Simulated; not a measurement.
**C3H4FN: inputs that go wrong**

3 inputs were typed for C3H4FN. Each is run as it stands; the log then has to tell whether the result can be used.

Computed with an electronic-structure code, Gaussian basis. Level: the settings change from run to run.

### Step 1. The relaxed structure

An earlier PBE0-D4 in a triple-zeta def2 set relaxation fixed the geometry.

9 atoms, charge 0, spin multiplicity 1.

Atoms are counted from 1 here; the program's logs count them from 0.

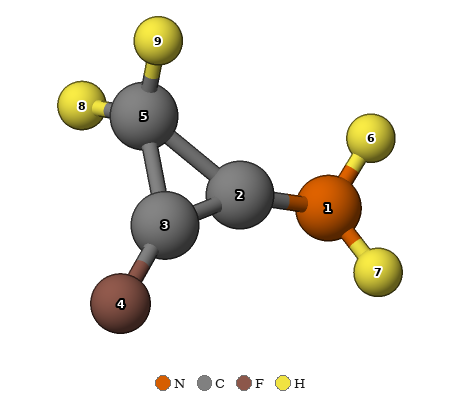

The geometry (nitrogen orange, carbon grey, fluorine brown, hydrogen yellow); atoms are numbered from 1 in the order of the file.

### Step 2. Try 1

Contents of in.yaml:

```yaml
crystal:
  periodic: [false, false, false]
  atoms:
    - {symbol: N, position_ang: [-1.073845, 1.080136, -0.501755]}
    - {symbol: C, position_ang: [-0.070811, 0.204179, -0.219824]}
    - {symbol: C, position_ang: [0.953055, -0.530715, -0.469037]}
    - {symbol: F, position_ang: [1.870287, -0.942576, -1.322406]}
    - {symbol: C, position_ang: [0.311579, -0.849381, 0.813590]}
    - {symbol: H, position_ang: [-1.437718, 1.576199, 0.296631]}
    - {symbol: H, position_ang: [-0.905272, 1.685199, -1.290418]}
    - {symbol: H, position_ang: [-0.321153, -1.739201, 0.917456]}
    - {symbol: Xx, position_ang: [0.762475, -0.530240, 1.758763]}
basis:
  gaussian: {orbitals: def2-SVPD, fitting: {mean_field: cc-pVTZ-jkfit}}
magnetization: {spin_polarized: true, initial_magnetization: 2}
hamiltonian: {xc: {name: PBEsol}}
```

On the command line:

```
$ dft run in.yaml --threads 2 --pin off --events-out ev --progress --plain --max-ram 4352MiB
```

Standard output:

```text
Error: YAML parse error: error: line 12 column 16: `Xx` is not an element symbol (H … Og, case-exact)
  --> <input>:12:16
   |
10 |     - {symbol: H, position_ang: [-0.905272, 1.685199, -1.290418]}
11 |     - {symbol: H, position_ang: [-0.321153, -1.739201, 0.917456]}
12 |     - {symbol: Xx, position_ang: [0.762475, -0.530240, 1.758763]}
   |                ^ `Xx` is not an element symbol (H … Og, case-exact)
13 | basis:
14 |   gaussian: {orbitals: def2-SVPD, fitting: {mean_field: cc-pVTZ-jkfit}}
   |
```

It took 0.05 s on 2 threads of Arm Neoverse V2, shared host.

Diagnosis: Refused before any calculation. An element symbol is wrong. It also asks for charge 0 and multiplicity 3, another species or state than the molecule above. Cure: correct the symbol, and set charge and spin to those of the species named.

### Step 3. Try 2

Contents of in.yaml:

```yaml
crystal:
  periodic: [false, false, false]
  atoms:
    - {symbol: N, position_ang: [-2.029273, 2.041162, -0.948181]}
    - {symbol: C, position_ang: [-0.133814, 0.385843, -0.415407]}
    - {symbol: C, position_ang: [1.801013, -1.002906, -0.886351]}
    - {symbol: F, position_ang: [3.534332, -1.781210, -2.498986]}
    - {symbol: C, position_ang: [0.588799, -1.605098, 1.537462]}
    - {symbol: H, position_ang: [-2.716894, 2.978586, 0.560552]}
    - {symbol: H, position_ang: [-1.710716, 3.184566, -2.438537]}
    - {symbol: H, position_ang: [-0.606891, -3.286616, 1.733742]}
    - {symbol: H, position_ang: [1.440870, -1.002009, 3.323582]}
basis:
  gaussian: {orbitals: 6-31G}
total_charge: 1
magnetization: {spin_polarized: true, initial_magnetization: 1}
hamiltonian: {xc: {name: B97M-V}, pseudopotentials: {relativity: scalar}}
output: {forces: true}
```

Same command.

Standard output:

```text
Functional definition: B97M-V
  name "B97M-V"
  cite "Mardirossian & Head-Gordon, J. Chem. Phys. 142, 074111 (2015) doi:10.1063/1.4907719"
  cite "Becke, J. Chem. Phys. 107, 8554 (1997) doi:10.1063/1.475007"
  cite "Vydrov & Van Voorhis, J. Chem. Phys. 133, 244103 (2010) doi:10.1063/1.3521275"
  # Of w^i u^j: cxij and so on, Table III.
  parameter cx00 = 1.000
  parameter cx01 = 1.308
  parameter cx02 = 1.901
  parameter cx10 = 0.416
  parameter cx11 = 3.070
  parameter css00 = 1.000
  parameter css02 = -1.855
  parameter css10 = -5.668
  parameter css32 = -20.497
  parameter css42 = -20.364
  parameter cos00 = 1.000
  parameter cos01 = 1.573
  parameter cos03 = -6.298
  parameter cos10 = 2.535
  parameter cos32 = -6.427
  parameter b = 6.0
  parameter c = 0.01
  gx(w, u) = cx00 + cx01*u + cx02*u^2 + (cx10 + cx11*u)*w
  gss(w, u) = css00 + css02*u^2 + css10*w + (css32*w^3 + css42*w^4)*u^2
  gos(w, u) = cos00 + cos01*u + cos03*u^3 + cos10*w + cos32*w^3*u^2
  exchange = spin_sum(e_x_unif_s*gx(b97_w, b97_u_x))
  correlation = spin_sum(e_c_pw_mod_same_spin*gss(b97_w, b97_u_same))
      + integral(e_c_pw_mod_opposite_spin*gos(b97_w_opposite, b97_u_opposite)) + vv10(b, c)
716 factors; integrals over basis functions are off by at most 2.5e-4 eV
mean field evaluation 1: about -7294.2827 eV, gradient 8.6e1 eV
mean field evaluation 2: about -6558.2870 eV, gradient 1.9e2 eV
mean field evaluation 4: about -6958.3818 eV, gradient 1.8e2 eV
mean field evaluation 8: about -7339.9345 eV, gradient 3.8e0 eV
mean field evaluation 16: about -7341.4074 eV, gradient 3.9e-1 eV
mean field evaluation 32: about -7341.4682 eV, gradient 8.3e-4 eV
mean field evaluation 64: about -7340.2137 eV, gradient 1.1e0 eV
mean field evaluation 96: about -7341.7114 eV, gradient 2.9e0 eV
mean field evaluation 128: about -7339.4364 eV, gradient 1.1e1 eV
mean field evaluation 160: about -7341.9560 eV, gradient 1.7e-1 eV
mean field evaluation 192: about -7340.8178 eV, gradient 3.2e0 eV
mean field evaluation 224: about -7341.6590 eV, gradient 3.0e0 eV
mean field -7341.97546964 eV, -269.8126219394 hartree, gradient 1.6e-6 eV, S^2 4.169756; 12 other end points of the search recorded, 0 dependent functions left out
the calculation of the forces begins
reference -7341.97552497 eV, -269.8126239728 hartree; 19, 18 occupied and 34, 35 virtual orbitals, 716 factors
Total energy: -7341.97552497 eV, -269.8126239728 hartree
Relativity: scalar
Atom 0 at    -2.029273     2.041162    -0.948181 Å, force     0.195665     1.693764     0.162277 eV/Å
Atom 1 at    -0.133814     0.385843    -0.415407 Å, force     0.860236    -0.763093     0.031810 eV/Å
Atom 2 at     1.801013    -1.002906    -0.886351 Å, force    -0.970677     0.396465     0.535169 eV/Å
Atom 3 at     3.534332    -1.781210    -2.498986 Å, force    -0.611577     0.261442     0.524239 eV/Å
Atom 4 at     0.588799    -1.605098     1.537462 Å, force    -0.199121    -0.538746     0.936576 eV/Å
Atom 5 at    -2.716894     2.978586     0.560552 Å, force     0.771096    -0.978603    -1.799145 eV/Å
Atom 6 at    -1.710716     3.184566    -2.438537 Å, force    -0.427137    -1.233437     1.770840 eV/Å
Atom 7 at    -0.606891    -3.286616     1.733742 Å, force     1.263159     1.781013    -0.241654 eV/Å
Atom 8 at     1.440870    -1.002009     3.323582 Å, force    -0.881641    -0.618804    -1.920113 eV/Å
Dipole moment:    -0.858060     0.322471     1.136015 e Å
```

Run time: 68 s. Hardware: 2 threads of Arm Neoverse V2, shared host.

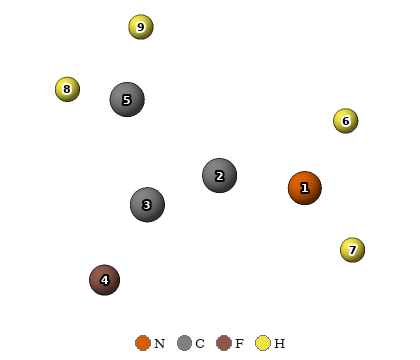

The geometry of this input.

What is wrong: It ended without an error, which proves nothing about the input. The coordinates are in bohr but typed as ångström. The shortest distance is 1.90 Å (N1–H6), against 1.01 Å in the relaxed molecule. It also asks for charge 1 and multiplicity 2, another species or state than the molecule above. Its energy is no property of the relaxed molecule. Fix: take the coordinates from the file in ångström, and set charge and spin to those of the species named.

### Step 4. Try 3

Contents of in.yaml:

```yaml
crystal:
  periodic: [false, false, false]
  atoms:
    - {symbol: N, position_ang: [-1.073845, 1.080136, -0.501755]}
    - {symbol: C, position_ang: [-0.070811, 0.204179, -0.219824]}
    - {symbol: C, position_ang: [0.953055, -0.530715, -0.469037]}
    - {symbol: F, position_ang: [1.870287, -0.942576, -1.322406]}
    - {symbol: C, position_ang: [0.311579, -0.849381, 0.813590]}
    - {symbol: H, position_ang: [-1.437718, 1.576199, 0.296631]}
    - {symbol: H, position_ang: [-0.905272, 1.685199, -1.290418]}
    - {symbol: H, position_ang: [-0.321153, -1.739201, 0.917456]}
    - {symbol: H, position_ang: [0.762475, -0.530240, 1.758763]}
basis:
  gaussian: {orbitals: def2-TZVPP}
hamiltonian: {xc: {name: M06-2X}}
```

Same command.

Standard output:

```text
Error: YAML parse error: error: line 15 column 19: hamiltonian.xc: no functional is named "M06-2X"; the names, which are not case-sensitive, are SVWN5, SPW92, PBE, PBE0, PBEsol, revPBE, revPBE0, RPBE, rPW86-PBE, HSE06, wPBEh, LC-wPBE, HISS, HF, BLYP, B3LYP, B3LYP5, BHLYP, CAM-B3LYP, r2SCAN, r2SCANh, r2SCAN0, r2SCAN50, B97, wB97, wB97X, wB97X-V, B97M-V, wB97M-V, B2PLYP, B2GP-PLYP, PBE0-DH, PBE-QIDH
  --> <input>:15:19
   |
13 | basis:
14 |   gaussian: {orbitals: def2-TZVPP}
15 | hamiltonian: {xc: {name: M06-2X}}
   |                   ^ hamiltonian.xc: no functional is named "M06-2X"; the names, which are not case-sensitive, are SVWN5, SPW92, PBE, PBE0, PBEsol, revPBE, revPBE0, RPBE, rPW86-PBE, HSE06, wPBEh, LC-wPBE, HISS, HF, BLYP, B3LYP, B3LYP5, BHLYP, CAM-B3LYP, r2SCAN, r2SCANh, r2SCAN0, r2SCAN50, B97, wB97, wB97X, wB97X-V, B97M-V, wB97M-V, B2PLYP, B2GP-PLYP, PBE0-DH, PBE-QIDH
```

Run time: 0.05 s. Hardware: 2 threads of Arm Neoverse V2, shared host.

What is wrong: Refused before any calculation. The method's name isn't one that the program takes here. To mend it, name a functional that the program knows.

### Step 5. Summary

```
try              level      ended                                                    cause    time
  1   PBEsol/def2-SVPD    refused                               an element symbol is wrong  0.05 s
  2       B97M-V/6-31G  converged        the coordinates are in bohr but typed as ångström    68 s
  3  M06-2X/def2-TZVPP    refused  the method's name isn't one that the program takes here  0.05 s
```

2 refused, 1 converged. A refusal costs next to no computing time. The dangerous case is the input that converges on a wrong geometry, charge, spin, basis or grid: often only a look at the input shows it.
